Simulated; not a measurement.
# V_F in BaLiF₃ by PBEsol and r²SCAN

An F vacancy (V_F) in BaLiF₃ (Pm3̄m), in a supercell of 80 atoms, run with PBEsol and with r²SCAN, both on PBEsol geometries, the first with 2 × 2 × 2 k-points, the second with 1 × 1 × 1 k-points. Chemical potentials are those of the pure elements in each functional. For F this is the F-rich limit, where the defect costs the most; other conditions shift all charge states alike. Each panel has its own valence edge at zero. The table lists the levels that lie inside the gap in both.

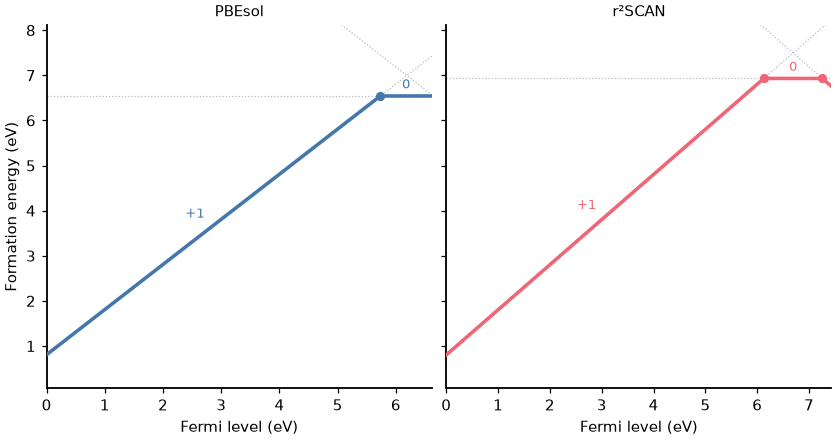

| level above the valence edge (eV) | PBEsol | r²SCAN |
| --- | --- | --- |
| ε(+1/0) | 5.73 | 6.13 |
| gap | 6.62 | 7.43 |

The gap opens from 6.62 eV in PBEsol to 7.43 eV in r²SCAN. Through the gap the lowest state goes +1 → 0 in PBEsol and +1 → 0 → −1 in r²SCAN. ε(+1/0) moves up by 0.39 eV, counted from each one's valence edge. Under these conditions the neutral defect costs 6.54 eV in PBEsol and 6.93 eV in r²SCAN. The k-points differ too, so differences of a tenth of an eV needn't come from the functional. Charge states from +1 to −1 were run. Levels within about 0.2 eV of a band edge can't be told from shallow ones in a cell of 80 atoms. Dotted lines continue the other charge states. Whether BaLiF₃ takes this structure at room conditions isn't tested here.

Unless a measurement is named, the values are calculated.

Wall times in the study that this comes from, which may hold more runs than are used here, all on 4 threads of Intel Xeon Platinum 8124M at 3.00GHz (Skylake/Cascade Lake), shared host:

| run | level | formula | atoms | charge | k-mesh | cutoff | runs | wall time |
| --- | --- | --- | --- | --- | --- | --- | --- | --- |
| relaxation of atoms | PBEsol | Ba16Li16F47 | 79 | -1 to +1 | 1×1×1 | 420 eV | 2 | 63 to 66 s each |
| relaxation of atoms | PBEsol, spin-polarised | Ba16Li16F47 | 79 | -1 to 0 | 1×1×1 | 420 eV | 2 | 1.7 to 1.8 min each |
| SCF | PBEsol | BaLiF3 | 10 in the unit cell | 0 | 1×1×1 | 420 eV | 1 | 11 s |
| SCF and bands | PBEsol | BaLiF3 | 5 | 0 | 7×7×7 | 420 eV | 2 | 1.6 to 1.8 s each |
| SCF, from a saved state | PBEsol | Ba16Li16F47 | 79 | -1 to +1 | 2×2×2 | 420 eV | 2 | 76 to 82 s each |
| SCF, from a saved state | PBEsol, spin-polarised | Ba16Li16F47 | 79 | 0 | 2×2×2 | 420 eV | 3 | 2.8 to 3.1 min each |
| SCF and fields at the nuclei, from a saved state | PBEsol, spin-polarised | Ba16Li16F47 | 79 | -1 to 0 | 2×2×2 | 420 eV | 2 | 2.7 min each |
| SCF | PBEsol | BaLiF3 | 80 | 0 | 2×2×2 | 420 eV | 1 | 19 s |
| place-levels (post-processing) | PBEsol | Ba16Li16F47 | 79 | 0 | – | – | 1 | 0.79 s |
| SCF | r2SCAN | Ba16Li16F47 | 79 | -1 to +1 | 1×1×1 | 500 eV | 2 | 37 to 42 s each |
| SCF and fields at the nuclei | r2SCAN, spin-polarised | Ba16Li16F47 | 79 | -1 to 0 | 1×1×1 | 500 eV | 2 | 1.9 to 2.1 min each |
| SCF | r2SCAN | BaLiF3 | 10 | 0 | 2×2×2 | 500 eV | 1 | 1.6 s |
| SCF and bands | r2SCAN | BaLiF3 | 5 | 0 | 7×7×7 | 500 eV | 1 | 2.7 s |
| place-levels (post-processing) | r2SCAN | Ba16Li16F47 | 79 | 0 | – | – | 1 | 0.37 s |

Each time is that of one step. Some steps read the files of earlier runs, which need not all be listed here.
